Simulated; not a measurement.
## ThGeO4 (I4_1/amd): the host for defect calculations

Aim: the runs on the perfect crystal ThGeO4 (I4_1/amd) that a defect calculation needs first.

Main program and level: unnamed code; plane-wave PAW DFT, PBEsol; single point of the host's primitive cell on a dense mesh, in the first sound run; inputs show where later runs differ.

## Step 1: The starting structure

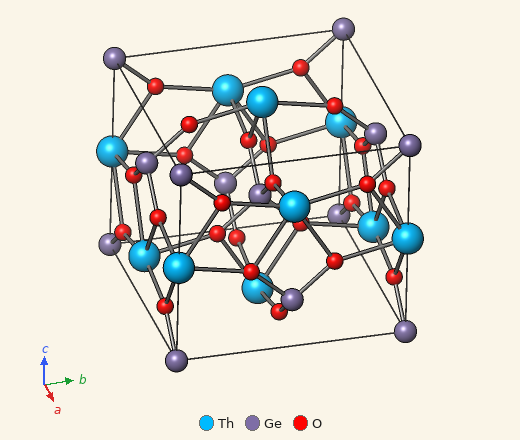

Start, viewed slightly off an axis; thorium blue, germanium purple, oxygen red. This picture shows the conventional cell, with its axes. Some periodic images of atoms are drawn too.

## Step 2: Primitive cell on a dense mesh

A dense mesh gives the host's converged energy, against which the supercell's sampling is tested.

Contents of dense/input.yaml:

```yaml
crystal:
  lattice:
    - [-3.6187683108, 3.6187683108, 3.265223604]
    - [3.6187683108, -3.6187683108, 3.265223604]
    - [3.6187683108, 3.6187683108, -3.265223604]
  atoms:
    - { symbol: Th, position: [0.5, 0.5, 0.0] }
    - { symbol: Th, position: [0.25, 0.75, 0.5] }
    - { symbol: Ge, position: [0.75, 0.25, 0.5] }
    - { symbol: Ge, position: [0.0, 0.0, 0.0] }
    - { symbol: O, position: [0.0035893638, 0.8209663752, 0.1826229886] }
    - { symbol: O, position: [0.5709663752, 0.8883433866, 0.3173770114] }
    - { symbol: O, position: [0.5709663752, 0.2535893638, 0.6826229886] }
    - { symbol: O, position: [0.6383433866, 0.8209663752, 0.8173770114] }
    - { symbol: O, position: [0.1790336248, 0.3616566134, 0.1826229886] }
    - { symbol: O, position: [0.7464106362, 0.4290336248, 0.3173770114] }
    - { symbol: O, position: [0.1116566134, 0.4290336248, 0.6826229886] }
    - { symbol: O, position: [0.1790336248, 0.9964106362, 0.8173770114] }
basis:
  ecutwfc: 420
  xc_grid: 2
hamiltonian:
  xc: pbesol
kpoints:
  mp_grid: { grid: [6, 6, 6] }
scf:
  occupations: { method: fermi_dirac, width: 0.01 }
  max_iter: 80
```

Command:

```
dft run input.yaml --threads 4 --pin off --max-ram 7536MiB --backend cpu --events-out ev --progress --plain --runs-dir out
```

Numbers of over 12 decimals in the logs are rounded to 6 here.

Output:

```text
Engine: dft, aarch64-unknown-linux-gnu
Pseudopotentials: kind: paw
Pseudopotential: Th, paw, valence charge 12, recommended cutoff 420 eV (normal), Th.paw
Pseudopotential: Ge, paw, valence charge 14, recommended cutoff 420 eV (normal), Ge.paw
Pseudopotential: O, paw, valence charge 6, recommended cutoff 420 eV (normal), O.paw
Functional definition: PBEsol
  exchange = pbesol_x
  correlation = pbesol_c
Crystal: 12 atoms, lattice volume = 171.039 Å³
Basis set: ecut = 420 eV, 3331 PW (Γ), exchange–correlation on 90×90×90 points (8 copies of the dense FFT grid, shifted against one another)
Bands: 62, of which v1, the nominal top of the filled ones, is band 50 counted from 1 (49 counted from 0)
Symmetry: 16 space group operations
Space group: I41/amd (ITA 141), of the structure as read, at distance tolerance 5.6e-5 Å
k-points: 30 of 216
Non-local potential: Th, projectors of the file, l = 0: 3, l = 1: 2, l = 2: 2, l = 3: 3
Non-local potential: Ge, projectors of the file, l = 0: 2, l = 1: 2, l = 2: 3, l = 3: 1
Non-local potential: O, projectors of the file, l = 0: 2, l = 1: 2, l = 2: 1
PAW form: soft (Blöchl's): semilocal exchange-correlation on the pseudo side does not see the compensation charge
PAW frozen core: Th, regenerated for the run's functional, and the local potential with it (the file was generated under x = pbe(κ = 0.804, μ = 0.219515), c = pbe(β = 0.066725))
PAW frozen core: Ge, regenerated for the run's functional, and the local potential with it (the file was generated under x = pbe(κ = 0.804, μ = 0.219515), c = pbe(β = 0.066725))
PAW frozen core: O, regenerated for the run's functional, and the local potential with it (the file was generated under x = pbe(κ = 0.804, μ = 0.219515), c = pbe(β = 0.066725))
PAW one-centre angular grid: Th, 590 points (default); XC on 64 Gauss nodes
PAW one-centre angular grid: Ge, 590 points (default); XC on 64 Gauss nodes
PAW one-centre angular grid: O, 110 points (default); XC on 64 Gauss nodes
Initial density: superposition of atomic densities (neutral atoms: chi_scale 0, normalization atom), corrected by the library's trained network
Initial wavefunctions: pseudopotential atomic-orbital guess
Functional: x = pbesol(κ = 0.804, μ = 0.123457), c = pbesol(β = 0.046)
SCF iter   1: F=—  HF=-39119.597471 eV  |F-HF|=—  |Δ(HF+E_count)|=         —  Δρ=1.41e-2  dr2=2.78e-1  ethr=1.77e-3  ⟨swp⟩=5.8  Hψ=7423  notcnv=0  defer=6
preconditioner: auto → Resta (q_TF=auto, 2.495 Å⁻¹)  ε∞=4.0  [insulator: Δε(μ)=3.779 eV  Ē_g=16.127 eV  σ=0.010 eV  W_gap=1.00  n_scr=46 (ndim 8)  ℏωp=27.8 eV  f_vac=0.076  D(μ)=0.00/eV (n_scr^D=0)  ε∞_Penn≈4.0]
SCF iter   2: F=—  HF=-39119.534226 eV  |F-HF|=—  |Δ(HF+E_count)|=   6.32e-2  Δρ=3.16e-3  dr2=9.27e-3  ethr=2.78e-4  ⟨swp⟩=3.0  Hψ=3359  notcnv=0  defer=176
SCF iter   3: F=—  HF=-39119.533734 eV  |F-HF|=—  |Δ(HF+E_count)|=   4.93e-4  Δρ=1.23e-3  dr2=1.45e-3  ethr=9.27e-6  ⟨swp⟩=3.2  Hψ=2789  notcnv=0  defer=56
automatic band count: iteration 3 solves 58 bands in place of 62: the levels show a gap, and the empty bands left out lie too high to hold charge; the band table lists the bands solved (type scf.n_extra_bands for more)
SCF iter   4: F=—  HF=-39119.534759 eV  |F-HF|=—  |Δ(HF+E_count)|=   1.03e-3  Δρ=2.50e-4  dr2=9.61e-5  ethr=1.45e-6  ⟨swp⟩=2.7  Hψ=3400  notcnv=0  defer=56
SCF iter   5: F=—  HF=-39119.534853 eV  |F-HF|=—  |Δ(HF+E_count)|=   9.35e-5  Δρ=8.12e-5  dr2=1.13e-5  ethr=9.61e-8  ⟨swp⟩=2.0  Hψ=2858  notcnv=0  defer=56
SCF iter   6: F=—  HF=-39119.534864 eV  |F-HF|=—  |Δ(HF+E_count)|=   1.14e-5  Δρ=1.79e-5  dr2=6.46e-7  ethr=1.13e-8  ⟨swp⟩=2.0  Hψ=2446  notcnv=0  defer=56
SCF iter   7: F=-39119.534865 eV  HF=-39119.534865 eV  |F-HF|=3.99e-8  |Δ(HF+E_count)|=   6.31e-7  Δρ=4.52e-6  dr2=4.43e-8  ethr=1.71e-10  ⟨swp⟩=2.7  Hψ=3408  notcnv=0
SCF 1 converged in 7 iterations: F = -39119.534865 eV  dr2 = 4.43e-8
  greatest PAW one-centre occupation: 0.999 electrons in one spin orbital (limit 2), on the Ge atom at site 3 (counted from 0), in its partial waves of l = 2
SCF converged after 7 iterations
Free energy (F): -39119.534865 eV
Harris-Foulkes:  -39119.534865 eV  (|F-HF|=3.99e-8)
Internal energy: -39119.534865 eV  (E = F + TS)
E sigma→0 (E₀):  -39119.534865 eV
Fermi energy:    9.674439 eV
--- Per-component energies (eV) ---
  E_band       = -388.611147
  E_kinetic    = 2080.396252
  E_local      = -9145.779551  (includes V_loc(G=0)·N_el)
  E_nonlocal   = 1557.915121
  E_hartree    = 3690.154304
  E_xc         = -1506.901489
  E_vxc        = -1235.637654  (∫ρ·V_xc dr)
  E_paw        = -28935.592897  (= ΣΔE_a)
  E_vpaw       = -1025.839119  (= ΣTr[D̂ρ^β])
  E_aug_tail   = 0.019656  (compensation charges beyond the density's cutoff)
  E_ewald      = -6862.139093
  E_core_change = 2.392833  (= ΣΔE_core)
  E_smearing   = -0.000000  (= −TS)
  E_closure    = -0.000000  (closes the sum)
  Σ components = -39119.534865   (vs F -39119.534865, Δ=0.00e0)
```

Wall time 3.4 s (4 threads of Arm Neoverse V2, shared host); peak memory 0.73 GiB; 13 s of CPU time.

Reading the cycles: dr2 is the Hartree energy of the density residual (eV), the measure of convergence; HF is the Harris–Foulkes estimate of the energy, which meets the free energy F at convergence.

## Step 3: Self-consistent run

This step: plane-wave PAW DFT, PBEsol; single point of the defect-free supercell, a test of its k-points.

System of this step: ThGeO4 (I4_1/amd). The cell holds 48 atoms: 8 Th, 8 Ge and 32 O. Its edges and angles: a = 9.748 Å, b = 9.748 Å, c = 10.235 Å, α = 58.3°, β = 58.3°, γ = 63.3°.

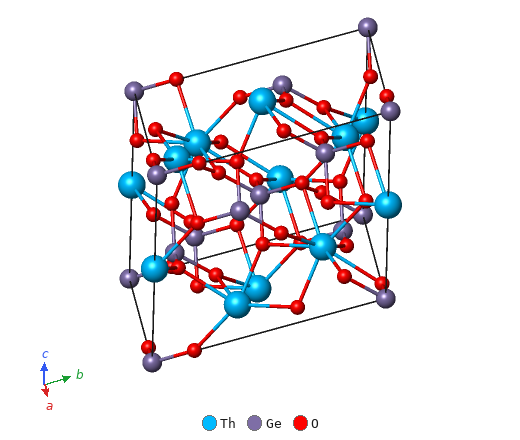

The cell of this step (thorium blue, germanium purple, oxygen red). Some periodic images of atoms are drawn too.

Contents of pristine.sampling/input.yaml:

```yaml
crystal:
  lattice:
    - [0.0, 7.2375366217, 6.5304472079]
    - [7.2375366217, 0.0, 6.5304472079]
    - [7.2375366217, 7.2375366217, 0.0]
  atoms:
    - { symbol: Th, position: [0.0, 0.0, 0.5] }
    - { symbol: Th, position: [0.25, 0.25, 0.75] }
    - { symbol: Th, position: [0.5, 0.5, 0.0] }
    - { symbol: Th, position: [0.75, 0.75, 0.25] }
    - { symbol: Th, position: [0.125, 0.625, 0.375] }
    - { symbol: Th, position: [0.375, 0.875, 0.625] }
    - { symbol: Th, position: [0.625, 0.125, 0.875] }
    - { symbol: Th, position: [0.875, 0.375, 0.125] }
    - { symbol: Ge, position: [0.125, 0.625, 0.875] }
    - { symbol: Ge, position: [0.375, 0.875, 0.125] }
    - { symbol: Ge, position: [0.625, 0.125, 0.375] }
    - { symbol: Ge, position: [0.875, 0.375, 0.625] }
    - { symbol: Ge, position: [0.0, 0.0, 0.0] }
    - { symbol: Ge, position: [0.25, 0.25, 0.25] }
    - { symbol: Ge, position: [0.5, 0.5, 0.5] }
    - { symbol: Ge, position: [0.75, 0.75, 0.75] }
    - { symbol: O, position: [0.0017946819, 0.8191716933, 0.1808283067] }
    - { symbol: O, position: [0.2517946819, 0.0691716933, 0.4308283067] }
    - { symbol: O, position: [0.5017946819, 0.3191716933, 0.6808283067] }
    - { symbol: O, position: [0.7517946819, 0.5691716933, 0.9308283067] }
    - { symbol: O, position: [0.1267946819, 0.4441716933, 0.8732053181] }
    - { symbol: O, position: [0.3767946819, 0.6941716933, 0.1232053181] }
    - { symbol: O, position: [0.6267946819, 0.9441716933, 0.3732053181] }
    - { symbol: O, position: [0.8767946819, 0.1941716933, 0.6232053181] }
    - { symbol: O, position: [0.1941716933, 0.8767946819, 0.3058283067] }
    - { symbol: O, position: [0.4441716933, 0.1267946819, 0.5558283067] }
    - { symbol: O, position: [0.6941716933, 0.3767946819, 0.8058283067] }
    - { symbol: O, position: [0.9441716933, 0.6267946819, 0.0558283067] }
    - { symbol: O, position: [0.0691716933, 0.2517946819, 0.2482053181] }
    - { symbol: O, position: [0.3191716933, 0.5017946819, 0.4982053181] }
    - { symbol: O, position: [0.5691716933, 0.7517946819, 0.7482053181] }
    - { symbol: O, position: [0.8191716933, 0.0017946819, 0.9982053181] }
    - { symbol: O, position: [0.2482053181, 0.4308283067, 0.2517946819] }
    - { symbol: O, position: [0.4982053181, 0.6808283067, 0.5017946819] }
    - { symbol: O, position: [0.7482053181, 0.9308283067, 0.7517946819] }
    - { symbol: O, position: [0.9982053181, 0.1808283067, 0.0017946819] }
    - { symbol: O, position: [0.1232053181, 0.8058283067, 0.6941716933] }
    - { symbol: O, position: [0.3732053181, 0.0558283067, 0.9441716933] }
    - { symbol: O, position: [0.6232053181, 0.3058283067, 0.1941716933] }
    - { symbol: O, position: [0.8732053181, 0.5558283067, 0.4441716933] }
    - { symbol: O, position: [0.0558283067, 0.3732053181, 0.6267946819] }
    - { symbol: O, position: [0.3058283067, 0.6232053181, 0.8767946819] }
    - { symbol: O, position: [0.5558283067, 0.8732053181, 0.1267946819] }
    - { symbol: O, position: [0.8058283067, 0.1232053181, 0.3767946819] }
    - { symbol: O, position: [0.1808283067, 0.9982053181, 0.8191716933] }
    - { symbol: O, position: [0.4308283067, 0.2482053181, 0.0691716933] }
    - { symbol: O, position: [0.6808283067, 0.4982053181, 0.3191716933] }
    - { symbol: O, position: [0.9308283067, 0.7482053181, 0.5691716933] }
basis:
  ecutwfc: 420
  xc_grid: 2
hamiltonian:
  xc: pbesol
kpoints:
  mp_grid: { grid: [1, 1, 1] }
scf:
  occupations: { method: fermi_dirac, width: 0.01 }
  max_iter: 80
```

Output:

```text
[...]
Crystal: 48 atoms, lattice volume = 684.155 Å³
Basis set: ecut = 420 eV, 13357 PW (Γ), exchange–correlation on 144×144×144 points (8 copies of the dense FFT grid, shifted against one another)
Bands: 248, of which v1, the nominal top of the filled ones, is band 200 counted from 1 (199 counted from 0)
Symmetry: 64 space group operations
[...]
k-points: 1
[...]
SCF iter   1: F=—  HF=-156478.254721 eV  |F-HF|=—  |Δ(HF+E_count)|=         —  Δρ=1.41e-2  dr2=1.11e0  ethr=1.77e-3  ⟨swp⟩=7.0  Hψ=960  notcnv=0  defer=6
[...]
SCF iter   7: F=-156478.005462 eV  HF=-156478.005462 eV  |F-HF|=1.30e-7  |Δ(HF+E_count)|=   2.53e-6  Δρ=3.77e-6  dr2=1.26e-7  ethr=1.71e-10  ⟨swp⟩=3.0  Hψ=437  notcnv=0
SCF 1 converged in 7 iterations: F = -156478.005462 eV  dr2 = 1.26e-7
[...]
SCF converged after 7 iterations
Free energy (F): -156478.005462 eV
[...]
Internal energy: -156478.005462 eV  (E = F + TS)
E sigma→0 (E₀):  -156478.005462 eV
Fermi energy:    9.671429 eV
[...]
```

Elapsed: 3.3 s, on 4 threads; peak memory 0.91 GiB.

This step gave:

```yaml
energy_over_dense_mesh: 0.002792 eV/atom
```

## Step 4: Defect free supercell relaxed from its symmetric sites

This cell, the one that will hold the defects, is built from the relaxed host. Its coarser k-points can move the atoms a little, so it is relaxed from the symmetric sites, as the reference for the test of stability.

This step: plane-wave PAW DFT, PBEsol; relaxation of the defect-free supercell from its symmetric sites.

pristine.symmetric/input.yaml, as its differences from pristine.sampling/input.yaml of step 3:

```diff
@@ -64 +64,12 @@
   max_iter: 80
+output:
+  forces: true
+relax:
+  f_tol: 0.01
+  max_steps: 60
+  escape_saddle: false
+checkpoint:
+  write: "../pristine.symmetric.run"
+  compress: false
+  write_wavefunctions: false
+  write_every: 100000
```

Output:

```text
[... repeated set-up lines and file paths are left out, and long positions are rounded to six places ...]
[...]
Crystal: 48 atoms, lattice volume = 684.155 Å³
Basis set: ecut = 420 eV, 13357 PW (Γ), exchange–correlation on 144×144×144 points (8 copies of the dense FFT grid, shifted against one another)
Bands: 248, of which v1, the nominal top of the filled ones, is band 200 counted from 1 (199 counted from 0)
Symmetry: 64 space group operations
[...]
k-points: 1
[...]
SCF iter   1: F=—  HF=-156478.254720 eV  |F-HF|=—  |Δ(HF+E_count)|=         —  Δρ=1.41e-2  dr2=1.11e0  ethr=1.77e-3  ⟨swp⟩=7.0  Hψ=960  notcnv=0  defer=6
[...]
SCF iter   6: F=-156478.005461 eV  HF=-156478.005459 eV  |F-HF|=2.19e-6  |Δ(HF+E_count)|=   4.22e-5  Δρ=1.62e-5  dr2=1.59e-6  ethr=6.25e-10  ⟨swp⟩=3.0  Hψ=951  notcnv=0
SCF 1 converged in 6 iterations: F = -156478.005461 eV  dr2 = 1.59e-6
[...]
relax step   1: F+E_penalty+E_count = -156478.00546136 eV  Δ(F+E_penalty+E_count) = +0.000e0 eV  max|allowed force component| = 1.988e-2 eV/Å  Δτ_max = 0.0000 Å  (6 SCF iters, dr2 threshold 2.50e-6 eV, accepted)
[...]
iter 1 solved again at ethr=2.02e-8 eV; its pass at ethr=3.10e-3 eV (dr2=8.07e-5 eV) is discarded
[...]
SCF iter   5: F=-156478.005766 eV  HF=-156478.005766 eV  |F-HF|=1.86e-9  |Δ(HF+E_count)|=   7.84e-8  Δρ=1.41e-6  dr2=1.91e-8  ethr=2.50e-11  ⟨swp⟩=4.0  Hψ=656  notcnv=0
SCF 2 converged in 5 iterations: F = -156478.005766 eV  dr2 = 1.91e-8
relax step   2: F+E_penalty+E_count = -156478.00576620 eV  Δ(F+E_penalty+E_count) = -3.048e-4 eV  max|allowed force component| = 5.988e-3 eV/Å  Δτ_max = 0.0006 Å  (5 SCF iters, accepted)
SCF converged after 5 iterations
Free energy (F): -156478.005766 eV
[...]
Internal energy: -156478.005766 eV  (E = F + TS)
E sigma→0 (E₀):  -156478.005766 eV
Fermi energy:    9.673295 eV
[...]
--- Forces (eV/Å), atoms counted from 1 ---
  atom   1  Th    -0.00000000    -0.00000000     0.00000000
  atom   2  Th    -0.00000000    -0.00000000     0.00000000
  atom   3  Th    -0.00000000    -0.00000000     0.00000000
  atom   4  Th    -0.00000000     0.00000000     0.00000000
  atom   5  Th    -0.00000000    -0.00000000     0.00000000
  atom   6  Th    -0.00000000    -0.00000000    -0.00000000
  atom   7  Th    -0.00000000    -0.00000000     0.00000000
  atom   8  Th    -0.00000000     0.00000000    -0.00000000
  atom   9  Ge     0.00000000    -0.00000000    -0.00000000
  atom  10  Ge     0.00000000     0.00000000     0.00000000
  atom  11  Ge     0.00000000    -0.00000000     0.00000000
  atom  12  Ge     0.00000000    -0.00000000     0.00000000
  atom  13  Ge     0.00000000    -0.00000000    -0.00000000
  atom  14  Ge     0.00000000     0.00000000    -0.00000000
  atom  15  Ge     0.00000000    -0.00000000    -0.00000000
  atom  16  Ge     0.00000000     0.00000000    -0.00000000
  atom  17  O     -0.00000000    -0.00598803     0.00596174
  atom  18  O     -0.00000000    -0.00598803     0.00596174
  atom  19  O     -0.00000000    -0.00598803     0.00596174
  atom  20  O     -0.00000000    -0.00598803     0.00596174
  atom  21  O      0.00598803    -0.00000000     0.00596174
  atom  22  O      0.00598803    -0.00000000     0.00596174
  atom  23  O      0.00598803     0.00000000     0.00596174
  atom  24  O      0.00598803     0.00000000     0.00596174
  atom  25  O     -0.00598803     0.00000000     0.00596174
  atom  26  O     -0.00598803     0.00000000     0.00596174
  atom  27  O     -0.00598803     0.00000000     0.00596174
  atom  28  O     -0.00598803     0.00000000     0.00596174
  atom  29  O     -0.00000000     0.00598803     0.00596174
  atom  30  O     -0.00000000     0.00598803     0.00596174
  atom  31  O     -0.00000000     0.00598803     0.00596174
  atom  32  O     -0.00000000     0.00598803     0.00596174
  atom  33  O     -0.00598803    -0.00000000    -0.00596174
  atom  34  O     -0.00598803     0.00000000    -0.00596174
  atom  35  O     -0.00598803     0.00000000    -0.00596174
  atom  36  O     -0.00598803    -0.00000000    -0.00596174
  atom  37  O     -0.00000000     0.00598803    -0.00596174
  atom  38  O     -0.00000000     0.00598803    -0.00596174
  atom  39  O     -0.00000000     0.00598803    -0.00596174
  atom  40  O     -0.00000000     0.00598803    -0.00596174
  atom  41  O     -0.00000000    -0.00598803    -0.00596174
  atom  42  O     -0.00000000    -0.00598803    -0.00596174
  atom  43  O     -0.00000000    -0.00598803    -0.00596174
  atom  44  O     -0.00000000    -0.00598803    -0.00596174
  atom  45  O      0.00598803    -0.00000000    -0.00596174
  atom  46  O      0.00598803     0.00000000    -0.00596174
  atom  47  O      0.00598803    -0.00000000    -0.00596174
  atom  48  O      0.00598803     0.00000000    -0.00596174
  max |Σ_I F_I| component: 1.91e-17 eV/Å
--- Relaxed structure (2 steps of the walk, 2 accepted, 0 SCFs on fresh bases) ---
  F+E_penalty+E_count = -156478.00576620 eV   max|allowed force component| = 5.988e-3 eV/Å
  atoms:
    - { symbol: Th, position: [0, 0, 0.5] }
    - { symbol: Th, position: [0.25, 0.25, 0.75] }
    - { symbol: Th, position: [0.5, 0.5, 0.0] }
    - { symbol: Th, position: [0.75, 0.75, 0.25] }
    - { symbol: Th, position: [0.125000, 0.625, 0.375000] }
    - { symbol: Th, position: [0.375000, 0.875000, 0.625000] }
    - { symbol: Th, position: [0.625, 0.125000, 0.875] }
    - { symbol: Th, position: [0.875000, 0.375000, 0.125000] }
    - { symbol: Ge, position: [0.125000, 0.625, 0.875] }
    - { symbol: Ge, position: [0.375000, 0.875000, 0.125000] }
    - { symbol: Ge, position: [0.625, 0.125000, 0.375000] }
    - { symbol: Ge, position: [0.875000, 0.375000, 0.625000] }
    - { symbol: Ge, position: [0, 0, 0] }
    - { symbol: Ge, position: [0.25, 0.25, 0.25] }
    - { symbol: Ge, position: [0.5, 0.5, 0.5] }
    - { symbol: Ge, position: [0.75, 0.75, 0.75] }
    - { symbol: O, position: [0.001816, 0.819227, 0.180773] }
    - { symbol: O, position: [0.251816, 0.069227, 0.430773] }
    - { symbol: O, position: [0.501816, 0.319227, 0.680773] }
    - { symbol: O, position: [0.751816, 0.569227, 0.930773] }
    - { symbol: O, position: [0.126816, 0.444227, 0.873184] }
    - { symbol: O, position: [0.376816, 0.694227, 0.123184] }
    - { symbol: O, position: [0.626816, 0.944227, 0.373184] }
    - { symbol: O, position: [0.876816, 0.194227, 0.623184] }
    - { symbol: O, position: [0.194227, 0.876816, 0.305773] }
    - { symbol: O, position: [0.444227, 0.126816, 0.555773] }
    - { symbol: O, position: [0.694227, 0.376816, 0.805773] }
    - { symbol: O, position: [0.944227, 0.626816, 0.055773] }
    - { symbol: O, position: [0.069227, 0.251816, 0.248184] }
    - { symbol: O, position: [0.319227, 0.501816, 0.498184] }
    - { symbol: O, position: [0.569227, 0.751816, 0.748184] }
    - { symbol: O, position: [0.819227, 0.001816, 0.998184] }
    - { symbol: O, position: [0.248184, 0.430773, 0.251816] }
    - { symbol: O, position: [0.498184, 0.680773, 0.501816] }
    - { symbol: O, position: [0.748184, 0.930773, 0.751816] }
    - { symbol: O, position: [0.998184, 0.180773, 0.001816] }
    - { symbol: O, position: [0.123184, 0.805773, 0.694227] }
    - { symbol: O, position: [0.373184, 0.055773, 0.944227] }
    - { symbol: O, position: [0.623184, 0.305773, 0.194227] }
    - { symbol: O, position: [0.873184, 0.555773, 0.444227] }
    - { symbol: O, position: [0.055773, 0.373184, 0.626816] }
    - { symbol: O, position: [0.305773, 0.623184, 0.876816] }
    - { symbol: O, position: [0.555773, 0.873184, 0.126816] }
    - { symbol: O, position: [0.805773, 0.123184, 0.376816] }
    - { symbol: O, position: [0.180773, 0.998184, 0.819227] }
    - { symbol: O, position: [0.430773, 0.248184, 0.069227] }
    - { symbol: O, position: [0.680773, 0.498184, 0.319227] }
    - { symbol: O, position: [0.930773, 0.748184, 0.569227] }
```

Elapsed: 5.8 s, on 4 threads; peak memory 0.94 GiB.

No atom moved by 0.005 Å in the relaxation.

(Continued in part 2 of 2.)

[Logs are printed without paths, hosts, clocks, repeated set-up lines and the standing remarks that a program may print on its own settings, such as how far it seeks lower states.]

[Hosts, paths, dates, database ids (printed as entryN), source tags and the programs' standing remarks are cut or masked in the printed files.]

[Runs of the host that timed out are not shown.]

[For some hosts the program warned that the k-mesh of the response run may be too coarse for force constants and the static dielectric constant; such warnings are not always shown.]
